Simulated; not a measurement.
# Counting the atoms in a cell of Cu₂HgGeSe₄

Cu₂HgGeSe₄, tetragonal, space group I4̄2m (No. 121), with a = 5.747 Å and c = 11.019 Å. This is the relaxed structure, by PBEsol.

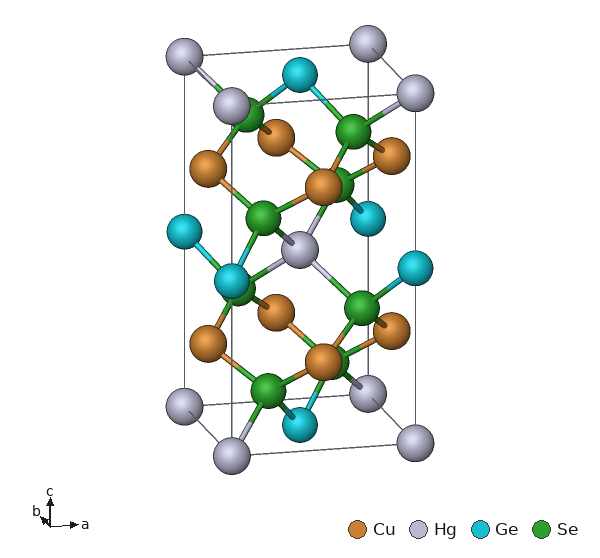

The picture shows more atoms than one cell owns: a corner is shared by eight cells, an edge by four and a face by two. That gives:

| element | place | drawn | share of each | atoms |
| --- | --- | --- | --- | --- |
| Cu | on a face | 8 | 1/2 | 4 |
| Hg | at a corner | 8 | 1/8 | 1 |
| Hg | inside | 1 | 1 | 1 |
| Ge | on an edge | 4 | 1/4 | 1 |
| Ge | on a face | 2 | 1/2 | 1 |
| Se | inside | 8 | 1 | 8 |

So the cell holds 4 Cu, 2 Hg, 2 Ge and 8 Se, which is two formula units of Cu₂HgGeSe₄.

Its volume is 363.98 Å³ and the atoms in it weigh 1432.40 u, so the density is 1432.40 × 1.6605 / 363.98 = 6.53 g/cm³.

The structure is taken as given: this run doesn't tell whether it is the form that the compound takes at room conditions.

Measured cost: 2.8 min on 4 threads of Arm Neoverse V1, shared host (cell relaxation, PBEsol, Cu2HgGeSe4, 8 atoms, k-mesh 8×8×8, cutoff 420 eV).
